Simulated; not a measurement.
# Charge state 0 of Co_Li in LiF (Fm-3m), part 2 of 2

How does the lattice of LiF (Fm-3m) respond to Co_Li at charge 0, and which states lie at the filling edge? The model is a cell of 54 host atoms with 1 Li taken out and 1 Co put in.

Plane-wave PAW DFT, PBEsol; relaxation and single points of a defect supercell.

So far: Set-up; Relaxation, PBEsol.

### Step 3. Levels and charges at this geometry

Level of this step: plane-wave PAW DFT, PBEsol; single point of a neutral defect supercell on the structure relaxed with PBEsol; PAW set soft_1.

Defect states can disperse in a cell of this size, so the energy is taken again at a 2×2×2 shifted mesh, on the relaxed structure. This run also reports how far each state near the gap is spread, and the spin density at the nuclei.

The sampling is now a 2×2×2 shifted mesh.

q0_M2.point/input.yaml

```yaml
crystal:
  checkpoint: "../q0_M2.relax.run"
  host: checkpoint
basis:
  ecutwfc: 420
  xc_grid: 2
hamiltonian:
  xc: pbesol
  pseudopotentials: { kind: paw, paw: { folder: soft_1 }, xc_functional: pbe }
kpoints:
  mp_grid: { grid: [2, 2, 2], shift: [0.5, 0.5, 0.5] }
magnetization:
  spin_polarized: true
  initial_magnetization: 2
  spin_locking: { lock_magnetization: hard }
scf:
  occupations: { method: fermi_dirac, width: 0.01 }
  max_iter: 80
output:
  forces: true
  eigenvalues: true
  charged_corrections:
    epsilon: 2.09
    static_epsilon: 9.46
    defect_position: [0.666667, 0.666667, 0.333333]
  eigenstates: { localisation: true }
  populations: true
  efg: {}
  band_densities: [{ bands: [v1, v1] }, { bands: [c1, c1] }]
  write_density: true
  write_potential: true
  volumetric_format: npy
checkpoint:
  read: "../q0_M2.relax.run"
  write: "../q0_M2.point.run"
  compress: false
  write_wavefunctions: false
  write_every: 100000
```

Command:

```bash
> dft run input.yaml --threads 4 --pin off --max-ram 7536MiB --backend cpu --events-out ev --progress --plain --runs-dir out
```

Numbers of over 12 decimals in the logs are rounded to 6 here.

What it wrote:

```text
[...]
crystal.checkpoint: the structure is that of <dir>, a `relax` run, at its step 4: its result, under pbesol at a charge of 0 e; 54 atoms read, 1 with a starting moment; crystal.structure_sha256 for this input is
[...]
Crystal: 54 atoms, lattice volume = 434.138 Å³
Basis set: ecut = 420 eV, 8441 PW (Γ), exchange–correlation on 120×120×120 points (8 copies of the dense FFT grid, shifted against one another)
Bands: 197, of which v1, the nominal top of the filled ones, is band 142 counted from 1 (141 counted from 0)
Symmetry: 1 space group operations
[...]
k-points: 4 of 8 (time reversal used)
[...]
Stability of the state it starts from, as read at its close in the collinear treatment: not read negative (Ritz values of 1 − χ₀K, real part plus size of imaginary part, from 1.0 to 1.3, by its mixing steps under no symmetry); [...]
Starting moments: Σ|m| = 2 μB on 1 of 54 sites; this step starts from the density that it was given
[...]
iter 1 solved again at ethr=7.92e-7 eV; its pass at ethr=3.10e-3 eV (dr2=2.25e-3 eV) is discarded
[...]
SCF iter   6: F=-32061.212181 eV  HF=-32061.212181 eV  |F-HF|=4.02e-8  |Δ(HF+E_count)|=   4.55e-7  Δρ=2.31e-6 (↑2.28e-6 ↓2.31e-6)  dr2=5.05e-8  dr2_m=6.66e-10  M=2.000 μB ∫|m|=2.100 μB  ethr=3.52e-11  ⟨swp⟩=13.1  Hψ=10179  notcnv=0
SCF 1 converged in 6 iterations: F = -32061.212181 eV  dr2 = 5.05e-8
[...]
SCF converged after 6 iterations
[...]
Magnetization: 2.0000 μB (143.0000 up, 141.0000 down)
Absolute magnetization: 2.0968 μB (∫|ρ↑−ρ↓|, with the PAW one-centre terms)
[...]
Per-site moments (μB) at R_I (Å): [(0.000725644, 0.788962), (0.000175318, 0.822136), (-6.867185461974192e-6, 0.825397), [... 51 left out ...]
Free energy (F): -32061.212181 eV
[...]
Internal energy: -32061.212181 eV  (E = F + TS)
E sigma→0 (E₀):  -32061.212181 eV
Fermi energy:    8.563579 (↑ 8.228298, ↓ 8.563579) eV
[...]
--- Forces (eV/Å), atoms counted from 1 ---
  atom   1  Li     0.00091352     0.00118941     0.00331464
  atom   2  F     -0.00239425    -0.00212688     0.00017756
  [... 18 atoms left out ...]
  atom  21  Li    -0.00056006     0.00038097     0.00059057
  [... 6 atoms left out ...]
  atom  28  F      0.00348082     0.00351043     0.00023681
  [... 3 atoms left out ...]
  atom  32  F      0.00349906     0.00008328     0.00344838
  atom  33  Li     0.00005035    -0.00154734    -0.00181007
  atom  34  F      0.00020184    -0.00297937    -0.00299163
  [... 2 atoms left out ...]
  atom  37  Li     0.00029358     0.00044068    -0.00023750
  [... 6 atoms left out ...]
  atom  44  F      0.00060245     0.00256568     0.00296432
  [... 1 atom left out ...]
  atom  46  F     -0.00292102    -0.00005783    -0.00326872
  [... 3 atoms left out ...]
  atom  50  F     -0.00352881    -0.00302657     0.00019648
  atom  51  Co     0.00009122     0.00015018     0.00013274
  [... 3 atoms left out ...]
  max |Σ_I F_I| component: 9.23e-7 eV/Å
--- PAW observables at the nuclei: V_zz in 10²¹ V/m², potentials from the cell's mean, atoms counted from 1 ---
  [... 40 lines on atoms farther from the defect left out ...]
  atom  21  Li V_zz =    +0.020385   η = 0.3765   by run symmetry: allowed
            electrostatic potential = -166.986979 V   contact ρ = 92.998787 e/Å³   contact ρ_s (e/Å³): all electrons -0.000485, valence -0.000512
  [... 12 lines on atoms farther from the defect left out ...]
  atom  28  F  V_zz =    +3.141297   η = 0.0013   by run symmetry: allowed
[...]
atom  32  F  V_zz =    +3.141005   η = 0.0014   by run symmetry: allowed
[...]
atom  33  Li V_zz =    +0.020325   η = 0.4540   by run symmetry: allowed
[...]
atom  34  F  V_zz =    +3.140945   η = 0.0018   by run symmetry: allowed
[...]
atom  37  Li V_zz =    +0.020395   η = 0.3676   by run symmetry: allowed
[...]
atom  44  F  V_zz =    +3.140383   η = 0.0019   by run symmetry: allowed
[...]
atom  46  F  V_zz =    +3.141094   η = 0.0018   by run symmetry: allowed
[...]
atom  50  F  V_zz =    +3.141659   η = 0.0012   by run symmetry: allowed
[...]
atom  51  Co V_zz =    +0.013289   η = 0.2828   by run symmetry: allowed
[...]
--- Band table (eV; the first three rows and the last of 8) ---
[...]
[... further k-points left out ...]
--- Löwdin populations: 54 sites ---
  site symbol       q [e]    m [muB]
     0     Li      2.2209     0.0007
     1      F      7.7199     0.0002
  [... 18 atoms left out ...]
    20     Li      2.2236    -0.0004
  [... 6 atoms left out ...]
    27      F      7.6851     0.0200
  [... 3 atoms left out ...]
    31      F      7.6851     0.0200
    32     Li      2.2236    -0.0003
    33      F      7.6851     0.0200
  [... 2 atoms left out ...]
    36     Li      2.2236    -0.0004
  [... 6 atoms left out ...]
    43      F      7.6851     0.0200
  [... 1 atom left out ...]
    45      F      7.6851     0.0200
  [... 3 atoms left out ...]
    49      F      7.6851     0.0200
    50     Co     16.3168     1.9016
  [... 3 atoms left out ...]
  spilling = 0.005949 (of n_electrons = 284.000000)
--- Band densities, each state counted as filled ---
  window                                       electrons  max residual (eV)  cut levels
  bands: [v1, v1]                    1.000000 + 1.000000             3.1e-5           2
  bands: [c1, c1]                    1.000000 + 1.000000             3.1e-5           2
```

Elapsed: 74 s, on 4 threads of Arm Neoverse V1, shared host; peak memory 2 GiB; 4.5 min of CPU time.

Reading the cycles: dr2 is the Hartree energy of the density residual (eV), the measure of convergence; HF is the Harris–Foulkes estimate of the energy, which meets the free energy F at convergence.

Under PBEsol at a 2×2×2 shifted mesh the largest force component on this structure is 0.00 eV/Å.

From eigenstates.tsv, first k-point; energies on the run's zero. The participation number counts the atoms that a state is spread over, of 54; bands count from 0.

| spin | band | energy (eV) | occupation | participation | largest share on | share |
| --- | --- | --- | --- | --- | --- | --- |
| down | 135 | 1.239 | 1.00 | 23.5 | F24 | 0.06 |
| down | 136 | 1.340 | 1.00 | 26.6 | F10 | 0.05 |
| down | 137 | 1.340 | 1.00 | 26.6 | F36 | 0.05 |
| down | 138 | 7.649 | 1.00 | 1.3 | Co51 | 0.89 |
| down | 139 | 7.651 | 1.00 | 1.3 | Co51 | 0.89 |
| down | 140 | 7.651 | 1.00 | 1.3 | Co51 | 0.89 |
| down | 141 | 9.480 | 0.00 | 1.3 | Co51 | 0.88 |
| down | 142 | 9.480 | 0.00 | 1.3 | Co51 | 0.88 |
| down | 143 | 9.945 | 0.00 | 19.0 | Co51 | 0.17 |
| down | 144 | 11.286 | 0.00 | 44.1 | F6 | 0.05 |
| down | 145 | 11.833 | 0.00 | 47.2 | Co51 | 0.04 |
| up | 137 | 1.336 | 1.00 | 26.0 | F36 | 0.05 |
| up | 138 | 6.593 | 1.00 | 1.2 | Co51 | 0.90 |
| up | 139 | 6.593 | 1.00 | 1.2 | Co51 | 0.90 |
| up | 140 | 6.593 | 1.00 | 1.2 | Co51 | 0.90 |
| up | 141 | 6.601 | 1.00 | 1.3 | Co51 | 0.87 |
| up | 142 | 6.601 | 1.00 | 1.3 | Co51 | 0.87 |
| up | 143 | 9.830 | 0.00 | 16.1 | Co51 | 0.19 |
| up | 144 | 11.253 | 0.00 | 44.6 | F6 | 0.05 |
| up | 145 | 11.821 | 0.00 | 47.0 | Co51 | 0.04 |
| up | 146 | 12.064 | 0.00 | 50.3 | F26 | 0.03 |
| up | 147 | 12.098 | 0.00 | 37.6 | Co51 | 0.06 |

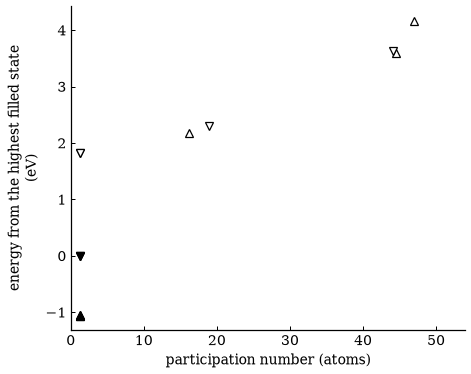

States next to the filling edge at the first k-point: energy against spread. Filled marks are occupied, open marks empty; triangles up and down are the spins.

Under PBEsol at the first k-point of a 2×2×2 shifted mesh, the highest filled state is spin down, spread over 1 of 54 atoms, and the lowest empty one, 1.83 eV above it, is spin down, spread over 1 of 54 atoms.

Valence electrons by atom (Löwdin), nearest atoms first, with the excess over far atoms of the same element, which can also hold differences between inequivalent host sites (the log counts sites from 0):

| atom | distance from the centre (Å) | electrons | excess |
| --- | --- | --- | --- |
| Co51 | 0.01 | 16.317 | - |
| F32 | 2.11 | 7.685 | -0.035 |
| F34 | 2.11 | 7.685 | -0.035 |
| F28 | 2.11 | 7.685 | -0.035 |
| F50 | 2.11 | 7.685 | -0.035 |
| F44 | 2.12 | 7.685 | -0.035 |
| F46 | 2.12 | 7.685 | -0.035 |
| Li21 | 2.84 | 2.224 | 0.003 |

The largest moments in the atoms' spheres: Co51 1.80, F34 0.02, F46 0.02, F32 0.02, F44 0.02, F50 0.02 μB.

Isotropic hyperfine couplings from the contact spin densities (Fermi contact term with core polarisation, no dipolar part), the largest:

| atom | isotope | distance from the centre (Å) | contact spin density (e/Å³) | A (MHz) |
| --- | --- | --- | --- | --- |
| Co51 | 59Co | 0.01 | -2.56 | -200.7 |
| F34 | 19F | 2.11 | 0.396 | 123.5 |
| F32 | 19F | 2.11 | 0.396 | 123.5 |
| F46 | 19F | 2.12 | 0.396 | 123.5 |
| F44 | 19F | 2.12 | 0.396 | 123.5 |
| F28 | 19F | 2.11 | 0.396 | 123.5 |
| F50 | 19F | 2.11 | 0.396 | 123.5 |
| F30 | 19F | 3.47 | -0.00408 | -1.3 |
| F54 | 19F | 3.46 | -0.00408 | -1.3 |
| F40 | 19F | 3.47 | -0.00407 | -1.3 |

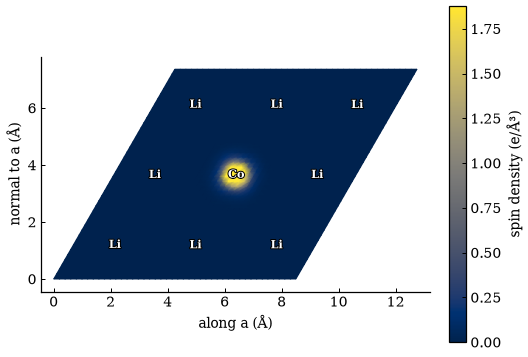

Spin density in the ac plane at fractional y = 0.667, through the centre, with atoms of Li and Co within 0.45 Å of it.

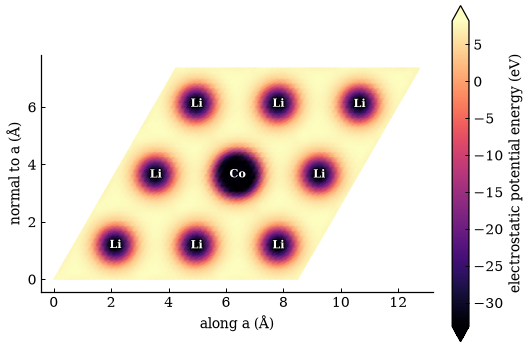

Electrostatic potential energy in the ac plane at fractional y = 0.667, through the centre, with atoms of Li and Co within 0.45 Å of it. With pseudopotentials it is smooth inside the atoms' cores, unlike the true potential.

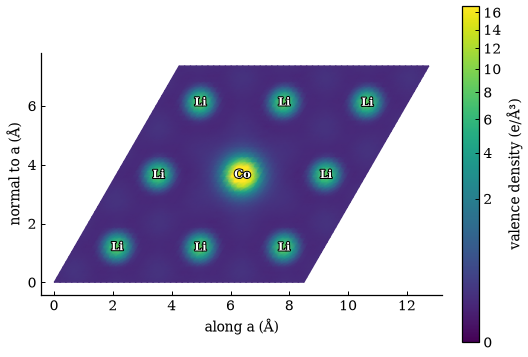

Valence density in the ac plane at fractional y = 0.667, through the centre, with atoms of Li and Co within 0.45 Å of it. It is the smooth field of the valence electrons, not physical close to the nuclei. The colour scale is stretched toward low values.

From the caveats of place-levels on the PBEsol run of this state at a 2×2×2 shifted mesh, each cut to its opening words:

- charge 0 (2 μB): its alignment with the host at atomic sites is doubtful: the cell is too small to show whether the defect's potential has decayed: take a larger one

### Step 4. Results

```
charge                                                                 : 0
total moment                                                           : 2.00 μB, locked in the input
energy gained in the first finished relaxation of this state as set up : 0.57 eV, from the randomly displaced start
largest displacement from the ideal sites                              : 0.11 Å
neighbours of Co51                                                     : F 2.11, F 2.11, F 2.11, F 2.11, F 2.11, F 2.11 Å
move of Co51 off its site                                              : 0.00 Å
highest filled state at the first k-point                              : spin down, spread over 1 of 54 atoms
lowest empty state at the first k-point                                : 1.83 eV above it, spin down, spread over 1 of 54 atoms
largest moment in an atom's sphere                                     : 1.80 μB on Co51
largest contact hyperfine coupling                                     : -201 MHz (59Co, Co51)
```

**Reading.** At charge 0 the cell relaxes by 0.57 eV from its start (a figure that depends in part on that start) in its first finished relaxation; after the last one (PBEsol) atoms stand up to 0.11 Å from the ideal sites; at the first k-point the highest filled state is spread over 1 of 54 atoms and the lowest empty one lies 1.83 eV above it. place-levels (PBEsol) holds charge 0 at 2 μB (lowest) and 0 μB (1.40 eV over the lowest), and puts (+1/0) at 4.78 eV above the valence top, with a gap of 9.06 eV. The energy fell by 0.570 eV from the randomly displaced start; against the sites as typed, F44 ends farthest off, by 0.11 Å, once the mean shift is taken out. Keep in mind: the images are only 8.5 Å apart; PBEsol makes the gap too small and tends to spread out bound carriers.

[Logs are printed without paths, hosts, clocks, repeated set-up lines and the standing remarks that a program may print on its own settings, such as how far it seeks lower states.]

[Hosts, paths, dates, database ids (printed as entryN), source tags and the programs' standing remarks are cut or masked in the printed files.]

[A defect's name tells the site on which it was built; relaxed atoms can leave that site.]

[For some hosts the program warned that the k-mesh of the response run may be too coarse for force constants and the static dielectric constant; such warnings are not shown here.]
